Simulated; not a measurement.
**C₄H₆Cl₂Si: single points with varied inputs**

How do the results and run time of C₄H₆Cl₂Si respond when the settings are drawn wide?

The runs use an electronic-structure code, Gaussian basis; the settings change from run to run.

## Step 1: The relaxed structure

An earlier PBE0-D4 in a triple-zeta def2 set relaxation fixed the geometry.

SMILES `C=C[Si](Cl)(Cl)C=C`, 13 atoms, charge 0, spin multiplicity 1.

Atoms are counted from 1 here; the program's logs count them from 0.

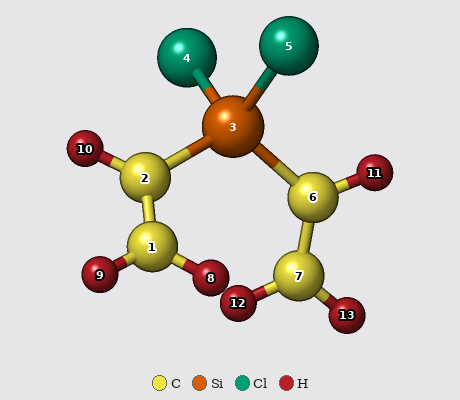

The structure; carbon yellow, silicon orange, chlorine teal, hydrogen red; atoms are numbered from 1 in the order of the file.

## Step 2: HF/6-31G*

Input file in.yaml:

```yaml
crystal:
  periodic: [false, false, false]
  atoms:
    - {symbol: C, position_ang: [0.702457, -0.094714, 1.869407]}
    - {symbol: C, position_ang: [0.160175, 0.942367, 1.237536]}
    - {symbol: Si, position_ang: [0.045160, 1.068306, -0.602546]}
    - {symbol: Cl, position_ang: [-1.509636, 2.335313, -1.047983]}
    - {symbol: Cl, position_ang: [1.751761, 1.930755, -1.355183]}
    - {symbol: C, position_ang: [-0.195722, -0.544106, -1.470317]}
    - {symbol: C, position_ang: [-0.742990, -1.614064, -0.900797]}
    - {symbol: H, position_ang: [1.104938, -0.949210, 1.333597]}
    - {symbol: H, position_ang: [0.774333, -0.131834, 2.952530]}
    - {symbol: H, position_ang: [-0.222053, 1.775448, 1.823731]}
    - {symbol: H, position_ang: [0.115310, -0.602731, -2.511513]}
    - {symbol: H, position_ang: [-1.075941, -1.608151, 0.132587]}
    - {symbol: H, position_ang: [-0.887391, -2.542079, -1.446351]}
basis:
  gaussian: {orbitals: "6-31G*"}
hamiltonian: {xc: {name: HF}}
output: {forces: true}
```

Command:

```sh
dft run in.yaml --threads 4 --pin off --events-out ev --progress --plain --max-ram 11315MiB
```

Output:

```text
Functional definition: HF
  name "HF"
  cite "Fock, Z. Phys. 61, 126 (1930) doi:10.1007/BF01340294"
  parent pbe
  exchange = exact_x
  correlation = 0
1257 factors; integrals over basis functions are off by at most 1.2e-3 eV
mean field evaluation 1: about -37084.0584 eV, gradient 3.0e1 eV
mean field evaluation 2: about -37084.1540 eV, gradient 3.1e1 eV
mean field evaluation 4: about -37086.9537 eV, gradient 3.1e0 eV
mean field evaluation 8: about -37086.9874 eV, gradient 1.8e-1 eV
mean field -37086.98753582 eV, -1362.9216534785 hartree, gradient 2.2e-5 eV, S^2 0.000000; 0 other end points of the search recorded, 0 dependent functions left out
the calculation of the forces begins
reference -37086.98753582 eV, -1362.9216534785 hartree; 39, 39 occupied and 90, 90 virtual orbitals, 1257 factors
Total energy: -37086.98753582 eV, -1362.9216534785 hartree
Atom 0 at     0.702457    -0.094714     1.869407 Å, force     0.023843     0.019636     0.030057 eV/Å
Atom 1 at     0.160175     0.942367     1.237536 Å, force    -0.002348     0.005529     0.536093 eV/Å
Atom 2 at     0.045160     1.068306    -0.602546 Å, force    -0.004429    -0.086500     0.046245 eV/Å
Atom 3 at    -1.509636     2.335313    -1.047983 Å, force    -0.200951     0.194187    -0.051163 eV/Å
Atom 4 at     1.751761     1.930755    -1.355183 Å, force     0.225231     0.129321    -0.128387 eV/Å
Atom 5 at    -0.195722    -0.544106    -1.470317 Å, force    -0.032205    -0.445776    -0.293663 eV/Å
Atom 6 at    -0.742990    -1.614064    -0.900797 Å, force    -0.027979    -0.014853    -0.016792 eV/Å
Atom 7 at     1.104938    -0.949210     1.333597 Å, force    -0.129134     0.287776     0.246125 eV/Å
Atom 8 at     0.774333    -0.131834     2.952530 Å, force    -0.008807    -0.008971    -0.359386 eV/Å
Atom 9 at    -0.222053     1.775448     1.823731 Å, force     0.139214    -0.281658    -0.133039 eV/Å
Atom 10 at     0.115310    -0.602731    -2.511513 Å, force    -0.117465    -0.036640     0.317651 eV/Å
Atom 11 at    -1.075941    -1.608151     0.132587 Å, force     0.101148    -0.060141    -0.393637 eV/Å
Atom 12 at    -0.887391    -2.542079    -1.446351 Å, force     0.033883     0.298090     0.199894 eV/Å
Dipole moment:    -0.038250    -0.679733     0.386376 e Å
```

It took 1.3 s on 4 threads of Arm Neoverse V2, shared host.

Largest force 0.536 eV/Å, dipole 3.76 D.

## Step 3: HSE06/6-31G*

This run has density fitting with cc-pVTZ-jkfit, D4 dispersion.

Edit in.yaml of step 2 so:

```diff
@@ -17,4 +17,4 @@
 basis:
-  gaussian: {orbitals: "6-31G*"}
-hamiltonian: {xc: {name: HF}}
+  gaussian: {orbitals: "6-31G*", fitting: {mean_field: cc-pVTZ-jkfit}}
+hamiltonian: {xc: {name: HSE06}, dispersion: d4}
 output: {forces: true}
```

The command is unchanged.

Output:

```text
Functional definition: HSE06
  name "HSE06"
  cite "Heyd, Scuseria & Ernzerhof, J. Chem. Phys. 118, 8207 (2003) doi:10.1063/1.1564060"
  cite "Krukau, Vydrov, Izmaylov & Scuseria, J. Chem. Phys. 125, 224106 (2006) doi:10.1063/1.2404663"
  cite "Heyd & Scuseria, J. Chem. Phys. 120, 7274 (2004) doi:10.1063/1.1668634"
  cite "Ernzerhof & Perdew, J. Chem. Phys. 109, 3313 (1998) doi:10.1063/1.476928"
  cite "Perdew, Burke & Ernzerhof, Phys. Rev. Lett. 77, 3865 (1996) doi:10.1103/PhysRevLett.77.3865"
  parent pbe
  parameter a = 0.25
  parameter omega = 0.11/bohr
  # The whole range is PBE's own exchange, as in plane waves. The composition of these papers is wPBEh.
  exchange = pbe_x - a*pbe_x_sr(omega) + a*exact_x_sr(omega)
  correlation = pbe_c
859 factors; integrals over basis functions are off by at most 1.6e-1 eV
859 factors; integrals over basis functions are off by at most 1.8e-7 eV
mean field evaluation 1: about -37144.8948 eV, gradient 5.2e1 eV
mean field evaluation 2: about -37142.8862 eV, gradient 5.8e1 eV
mean field evaluation 4: about -37151.5994 eV, gradient 1.6e0 eV
mean field evaluation 8: about -37151.5997 eV, gradient 6.0e-2 eV
mean field -37151.59973787 eV, -1365.2961081079 hartree, gradient 2.4e-5 eV, S^2 0.000000; 0 other end points of the search recorded, 0 dependent functions left out
the calculation of the forces begins
reference -37151.59976994 eV, -1365.2961092866 hartree; 39, 39 occupied and 90, 90 virtual orbitals, 859 factors
Total energy: -37151.95129664 eV, -1365.3090276544 hartree
Atom 0 at     0.702457    -0.094714     1.869407 Å, force     0.131063    -0.269467     0.126885 eV/Å
Atom 1 at     0.160175     0.942367     1.237536 Å, force    -0.178669     0.302188    -0.119547 eV/Å
Atom 2 at     0.045160     1.068306    -0.602546 Å, force    -0.009743    -0.153698     0.085081 eV/Å
Atom 3 at    -1.509636     2.335313    -1.047983 Å, force    -0.209921     0.165818    -0.043708 eV/Å
Atom 4 at     1.751761     1.930755    -1.355183 Å, force     0.230198     0.104812    -0.106499 eV/Å
Atom 5 at    -0.195722    -0.544106    -1.470317 Å, force     0.175448     0.254580    -0.203966 eV/Å
Atom 6 at    -0.742990    -1.614064    -0.900797 Å, force    -0.131927    -0.244131     0.168384 eV/Å
Atom 7 at     1.104938    -0.949210     1.333597 Å, force     0.037656    -0.086742    -0.023656 eV/Å
Atom 8 at     0.774333    -0.131834     2.952530 Å, force     0.017392    -0.023101     0.095473 eV/Å
Atom 9 at    -0.222053     1.775448     1.823731 Å, force    -0.027567     0.075517     0.057740 eV/Å
Atom 10 at     0.115310    -0.602731    -2.511513 Å, force     0.022217    -0.010471    -0.094660 eV/Å
Atom 11 at    -1.075941    -1.608151     0.132587 Å, force    -0.032841    -0.024275     0.088536 eV/Å
Atom 12 at    -0.887391    -2.542079    -1.446351 Å, force    -0.023308    -0.091028    -0.030062 eV/Å
Dipole moment:    -0.034503    -0.607942     0.345053 e Å
```

Wall time 2.4 s (4 threads of Arm Neoverse V2, shared host).

Largest force 0.371 eV/Å, dipole 3.36 D.

## Step 4: SPW92/cc-pVTZ-DK

This run has atoms shaken by 0.03 Å.

Input file in.yaml:

```yaml
crystal:
  periodic: [false, false, false]
  atoms:
    - {symbol: C, position_ang: [0.682599, -0.120241, 1.866463]}
    - {symbol: C, position_ang: [0.180665, 0.960222, 1.234502]}
    - {symbol: Si, position_ang: [0.022247, 1.067628, -0.643857]}
    - {symbol: Cl, position_ang: [-1.421256, 2.296095, -1.021749]}
    - {symbol: Cl, position_ang: [1.732357, 2.000707, -1.397354]}
    - {symbol: C, position_ang: [-0.217668, -0.542028, -1.483658]}
    - {symbol: C, position_ang: [-0.716603, -1.600386, -0.907281]}
    - {symbol: H, position_ang: [1.113350, -0.943038, 1.329802]}
    - {symbol: H, position_ang: [0.761434, -0.188417, 2.945014]}
    - {symbol: H, position_ang: [-0.288328, 1.738109, 1.783645]}
    - {symbol: H, position_ang: [0.146040, -0.630174, -2.495018]}
    - {symbol: H, position_ang: [-1.082637, -1.619713, 0.093430]}
    - {symbol: H, position_ang: [-0.878939, -2.575369, -1.455224]}
basis:
  gaussian: {orbitals: cc-pVTZ-DK}
hamiltonian: {xc: {name: SPW92}}
output: {forces: true}
```

The command is unchanged.

Output:

```text
Functional definition: SPW92
  name "SPW92"
  cite "Dirac, Proc. Camb. Phil. Soc. 26, 376 (1930) doi:10.1017/S0305004100016108"
  cite "Slater, Phys. Rev. 81, 385 (1951) doi:10.1103/PhysRev.81.385"
  cite "Perdew & Wang, Phys. Rev. B 45, 13244 (1992) doi:10.1103/PhysRevB.45.13244"
  exchange = slater_x
  correlation = pw_c
1845 factors; their error is unknown
mean field evaluation 1: about -37097.5659 eV, gradient 8.6e1 eV
mean field evaluation 2: about -37061.4513 eV, gradient 1.4e2 eV
mean field evaluation 4: about -37114.6359 eV, gradient 1.6e1 eV
mean field evaluation 8: about -37115.2862 eV, gradient 2.1e-1 eV
mean field evaluation 16: about -37115.2237 eV, gradient 4.2e-3 eV
mean field -37115.22367978 eV, -1363.9593126297 hartree, gradient 5.6e-5 eV, S^2 0.000000; 0 other end points of the search recorded, 0 dependent functions left out
the calculation of the forces begins
reference -37115.22372212 eV, -1363.9593141859 hartree; 39, 39 occupied and 267, 267 virtual orbitals, 1845 factors
Total energy: -37115.22372212 eV, -1363.9593141859 hartree
Relativity: scalar
Atom 0 at     0.682599    -0.120241     1.866463 Å, force    -0.381966     1.476737    -0.447271 eV/Å
Atom 1 at     0.180665     0.960222     1.234502 Å, force     0.475330    -2.041236    -0.958319 eV/Å
Atom 2 at     0.022247     1.067628    -0.643857 Å, force     2.398915    -1.117122     1.396041 eV/Å
Atom 3 at    -1.421256     2.296095    -1.021749 Å, force    -2.213110     1.724151    -0.594384 eV/Å
Atom 4 at     1.732357     2.000707    -1.397354 Å, force    -0.195703    -0.315428     0.068677 eV/Å
Atom 5 at    -0.217668    -0.542028    -1.483658 Å, force     0.719943     0.894963    -0.188994 eV/Å
Atom 6 at    -0.716603    -1.600386    -0.907281 Å, force    -0.738851    -2.150816    -0.711731 eV/Å
Atom 7 at     1.113350    -0.943038     1.329802 Å, force     0.274779    -0.609744    -0.525093 eV/Å
Atom 8 at     0.761434    -0.188417     2.945014 Å, force    -0.150144     0.056420     0.443968 eV/Å
Atom 9 at    -0.288328     1.738109     1.783645 Å, force    -0.348417     1.025346     0.756340 eV/Å
Atom 10 at     0.146040    -0.630174    -2.495018 Å, force     0.126620     0.053819    -0.702036 eV/Å
Atom 11 at    -1.082637    -1.619713     0.093430 Å, force    -0.268575     0.161942     1.109296 eV/Å
Atom 12 at    -0.878939    -2.575369    -1.455224 Å, force     0.301180     0.840969     0.353505 eV/Å
Dipole moment:    -0.167169    -0.464051     0.232072 e Å
```

Wall time 2.8 s (4 threads of Arm Neoverse V2, shared host).

Largest force 2.992 eV/Å, dipole 2.62 D.

## Step 5: SPW92/def2-TZVPP

Set apart from the defaults: charge -1, multiplicity 2.

Input file in.yaml:

```yaml
crystal:
  periodic: [false, false, false]
  atoms:
    - {symbol: C, position_ang: [0.702457, -0.094714, 1.869407]}
    - {symbol: C, position_ang: [0.160175, 0.942367, 1.237536]}
    - {symbol: Si, position_ang: [0.045160, 1.068306, -0.602546]}
    - {symbol: Cl, position_ang: [-1.509636, 2.335313, -1.047983]}
    - {symbol: Cl, position_ang: [1.751761, 1.930755, -1.355183]}
    - {symbol: C, position_ang: [-0.195722, -0.544106, -1.470317]}
    - {symbol: C, position_ang: [-0.742990, -1.614064, -0.900797]}
    - {symbol: H, position_ang: [1.104938, -0.949210, 1.333597]}
    - {symbol: H, position_ang: [0.774333, -0.131834, 2.952530]}
    - {symbol: H, position_ang: [-0.222053, 1.775448, 1.823731]}
    - {symbol: H, position_ang: [0.115310, -0.602731, -2.511513]}
    - {symbol: H, position_ang: [-1.075941, -1.608151, 0.132587]}
    - {symbol: H, position_ang: [-0.887391, -2.542079, -1.446351]}
basis:
  gaussian: {orbitals: def2-TZVPP}
total_charge: -1
magnetization: {spin_polarized: true, initial_magnetization: 1}
hamiltonian: {xc: {name: SPW92}}
output: {forces: true}
```

The command is unchanged.

Output:

```text
Functional definition: SPW92
  name "SPW92"
  cite "Dirac, Proc. Camb. Phil. Soc. 26, 376 (1930) doi:10.1017/S0305004100016108"
  cite "Slater, Phys. Rev. 81, 385 (1951) doi:10.1103/PhysRev.81.385"
  cite "Perdew & Wang, Phys. Rev. B 45, 13244 (1992) doi:10.1103/PhysRevB.45.13244"
  exchange = slater_x
  correlation = pw_c
1950 factors; their error is unknown
mean field evaluation 1: about -37001.0196 eV, gradient 6.3e1 eV
mean field evaluation 2: about -36887.9321 eV, gradient 1.4e2 eV
mean field evaluation 4: about -37014.8985 eV, gradient 3.1e1 eV
mean field evaluation 8: about -37020.1077 eV, gradient 9.7e0 eV
mean field evaluation 16: about -37021.1158 eV, gradient 1.1e-1 eV
mean field evaluation 32: about -37019.6778 eV, gradient 1.9e0 eV
mean field -37021.06534476 eV, -1360.4990576404 hartree, gradient 2.2e-5 eV, S^2 0.751179; 2 other end points of the search recorded, 0 dependent functions left out
the calculation of the forces begins
reference -37021.06539079 eV, -1360.4990593321 hartree; 40, 39 occupied and 294, 295 virtual orbitals, 1950 factors
Total energy: -37021.06539079 eV, -1360.4990593321 hartree
Atom 0 at     0.702457    -0.094714     1.869407 Å, force     0.721947    -1.243368     1.015271 eV/Å
Atom 1 at     0.160175     0.942367     1.237536 Å, force    -0.955932     1.178636    -2.017986 eV/Å
Atom 2 at     0.045160     1.068306    -0.602546 Å, force    -0.236255    -2.108561     1.316679 eV/Å
Atom 3 at    -1.509636     2.335313    -1.047983 Å, force    -0.464010     0.954632    -0.288169 eV/Å
Atom 4 at     1.751761     1.930755    -1.355183 Å, force     0.666480     0.713474    -0.687303 eV/Å
Atom 5 at    -0.195722    -0.544106    -1.470317 Å, force     0.981560     2.161982     0.068112 eV/Å
Atom 6 at    -0.742990    -1.614064    -0.900797 Å, force    -0.688624    -1.451712     0.486744 eV/Å
Atom 7 at     1.104938    -0.949210     1.333597 Å, force     0.101440    -0.277621    -0.179913 eV/Å
Atom 8 at     0.774333    -0.131834     2.952530 Å, force     0.004067    -0.055684     0.373254 eV/Å
Atom 9 at    -0.222053     1.775448     1.823731 Å, force    -0.057088     0.390538     0.153115 eV/Å
Atom 10 at     0.115310    -0.602731    -2.511513 Å, force     0.027550     0.059384    -0.427124 eV/Å
Atom 11 at    -1.075941    -1.608151     0.132587 Å, force    -0.069164     0.017596     0.350210 eV/Å
Atom 12 at    -0.887391    -2.542079    -1.446351 Å, force    -0.031971    -0.339298    -0.162891 eV/Å
Dipole moment:     0.000975     0.265036    -0.175214 e Å
```

Run time: 8 s. Hardware: 4 threads of Arm Neoverse V2, shared host.

Largest force 2.525 eV/Å, ⟨S²⟩ 0.751.

## Step 6: revPBE/STO-3G

Options: D3(BJ) dispersion.

Edit in.yaml of step 5 so:

```diff
@@ -17,6 +17,4 @@
 basis:
-  gaussian: {orbitals: def2-TZVPP}
-total_charge: -1
-magnetization: {spin_polarized: true, initial_magnetization: 1}
-hamiltonian: {xc: {name: SPW92}}
+  gaussian: {orbitals: STO-3G}
+hamiltonian: {xc: {name: revPBE}, dispersion: d3bj}
 output: {forces: true}
```

The command is unchanged.

Output:

```text
Functional definition: revPBE
  name "revPBE"
  cite "Zhang & Yang, Phys. Rev. Lett. 80, 890 (1998) doi:10.1103/PhysRevLett.80.890"
  cite "Perdew, Burke & Ernzerhof, Phys. Rev. Lett. 77, 3865 (1996) doi:10.1103/PhysRevLett.77.3865"
  parameter kappa = 1.245
  parameter beta = 0.06672455060314922
  exchange = pbe_x(kappa = kappa, mu = beta*pi^2/3)
  correlation = pbe_c(beta = beta)
650 factors; integrals over basis functions are off by at most 3.9e-5 eV
mean field evaluation 1: about -36744.5467 eV, gradient 2.9e1 eV
mean field evaluation 2: about -36743.1981 eV, gradient 3.5e1 eV
mean field evaluation 4: about -36747.7946 eV, gradient 3.8e0 eV
mean field evaluation 8: about -36747.6913 eV, gradient 1.9e-2 eV
mean field -36747.69125517 eV, -1350.4527451479 hartree, gradient 7.5e-5 eV, S^2 0.000000; 0 other end points of the search recorded, 0 dependent functions left out
the calculation of the forces begins
reference -36747.69129182 eV, -1350.4527464946 hartree; 39, 39 occupied and 14, 14 virtual orbitals, 650 factors
Total energy: -36748.70530130 eV, -1350.4900106556 hartree
Atom 0 at     0.702457    -0.094714     1.869407 Å, force     0.162785    -0.300058     0.111684 eV/Å
Atom 1 at     0.160175     0.942367     1.237536 Å, force    -0.243724     0.413924    -0.480976 eV/Å
Atom 2 at     0.045160     1.068306    -0.602546 Å, force    -0.081625    -0.992206     0.574587 eV/Å
Atom 3 at    -1.509636     2.335313    -1.047983 Å, force    -1.226453     0.908386    -0.322746 eV/Å
Atom 4 at     1.751761     1.930755    -1.355183 Å, force     1.337055     0.609962    -0.527468 eV/Å
Atom 5 at    -0.195722    -0.544106    -1.470317 Å, force     0.262715     0.603847    -0.130652 eV/Å
Atom 6 at    -0.742990    -1.614064    -0.900797 Å, force    -0.157296    -0.237566     0.196026 eV/Å
Atom 7 at     1.104938    -0.949210     1.333597 Å, force     0.341502    -0.687011    -0.336245 eV/Å
Atom 8 at     0.774333    -0.131834     2.952530 Å, force     0.061270    -0.090386     0.816921 eV/Å
Atom 9 at    -0.222053     1.775448     1.823731 Å, force    -0.258931     0.578808     0.349181 eV/Å
Atom 10 at     0.115310    -0.602731    -2.511513 Å, force     0.211773     0.002902    -0.683306 eV/Å
Atom 11 at    -1.075941    -1.608151     0.132587 Å, force    -0.292860    -0.077250     0.789437 eV/Å
Atom 12 at    -0.887391    -2.542079    -1.446351 Å, force    -0.116210    -0.733351    -0.356444 eV/Å
Dipole moment:    -0.040403    -0.629590     0.355295 e Å
```

It took 0.8 s on 4 threads of Arm Neoverse V2, shared host.

Largest force 1.561 eV/Å, dipole 3.48 D.

## Step 7: B3LYP5/6-31G

Set apart from the defaults: the search for lower states set to light.

Edit in.yaml of step 6 so:

```diff
@@ -17,4 +17,5 @@
 basis:
-  gaussian: {orbitals: STO-3G}
-hamiltonian: {xc: {name: revPBE}, dispersion: d3bj}
+  gaussian: {orbitals: 6-31G}
+hamiltonian: {xc: {name: B3LYP5}}
+scf: {lower_state_search: light}
 output: {forces: true}
```

Launched as before.

Output:

```text
Functional definition: B3LYP5
  name "B3LYP5"
  cite "Stephens, Devlin, Chabalowski & Frisch, J. Phys. Chem. 98, 11623 (1994) doi:10.1021/j100096a001"
  cite "Becke, Phys. Rev. A 38, 3098 (1988) doi:10.1103/PhysRevA.38.3098"
  cite "Lee, Yang & Parr, Phys. Rev. B 37, 785 (1988) doi:10.1103/PhysRevB.37.785"
  cite "Vosko, Wilk & Nusair, Can. J. Phys. 58, 1200 (1980) doi:10.1139/p80-159"
  parameter a0 = 0.2
  parameter ax = 0.72
  parameter ac = 0.81
  exchange = (1 - a0 - ax)*slater_x + ax*b88_x + a0*exact_x
  correlation = (1 - ac)*vwn5_c + ac*lyp_c
1120 factors; integrals over basis functions are off by at most 2.4e-4 eV
mean field evaluation 1: about -37151.4619 eV, gradient 5.3e1 eV
mean field evaluation 2: about -37149.9131 eV, gradient 5.7e1 eV
mean field evaluation 4: about -37158.8250 eV, gradient 2.1e0 eV
mean field evaluation 8: about -37159.0465 eV, gradient 2.6e-1 eV
mean field evaluation 16: about -37159.0468 eV, gradient 1.4e-5 eV
mean field -37159.04675293 eV, -1365.5697808635 hartree, gradient 1.4e-5 eV, S^2 0.000000; 0 other end points of the search recorded, 0 dependent functions left out
the calculation of the forces begins
reference -37159.04701021 eV, -1365.5697903184 hartree; 39, 39 occupied and 48, 48 virtual orbitals, 1120 factors
Total energy: -37159.04701021 eV, -1365.5697903184 hartree
Atom 0 at     0.702457    -0.094714     1.869407 Å, force     0.301683    -0.558684     0.328368 eV/Å
Atom 1 at     0.160175     0.942367     1.237536 Å, force    -0.286674     0.487943     0.387902 eV/Å
Atom 2 at     0.045160     1.068306    -0.602546 Å, force    -0.141040    -1.817783     1.032323 eV/Å
Atom 3 at    -1.509636     2.335313    -1.047983 Å, force    -1.991019     1.589420    -0.529912 eV/Å
Atom 4 at     1.751761     1.930755    -1.355183 Å, force     2.185368     1.061205    -0.958357 eV/Å
Atom 5 at    -0.195722    -0.544106    -1.470317 Å, force     0.238259    -0.088546    -0.644402 eV/Å
Atom 6 at    -0.742990    -1.614064    -0.900797 Å, force    -0.306163    -0.560613     0.316431 eV/Å
Atom 7 at     1.104938    -0.949210     1.333597 Å, force     0.051901    -0.081516     0.036233 eV/Å
Atom 8 at     0.774333    -0.131834     2.952530 Å, force     0.021769    -0.041616     0.060965 eV/Å
Atom 9 at    -0.222053     1.775448     1.823731 Å, force    -0.028927     0.083448    -0.034725 eV/Å
Atom 10 at     0.115310    -0.602731    -2.511513 Å, force     0.029221     0.071295    -0.050980 eV/Å
Atom 11 at    -1.075941    -1.608151     0.132587 Å, force    -0.049700    -0.072991     0.051707 eV/Å
Atom 12 at    -0.887391    -2.542079    -1.446351 Å, force    -0.024678    -0.071561     0.004448 eV/Å
Dipole moment:    -0.043251    -0.743764     0.421165 e Å
```

Run time: 1.6 s. Hardware: 4 threads of Arm Neoverse V2, shared host.

Largest force 2.612 eV/Å, dipole 4.11 D.

[end of part 1 of 2]
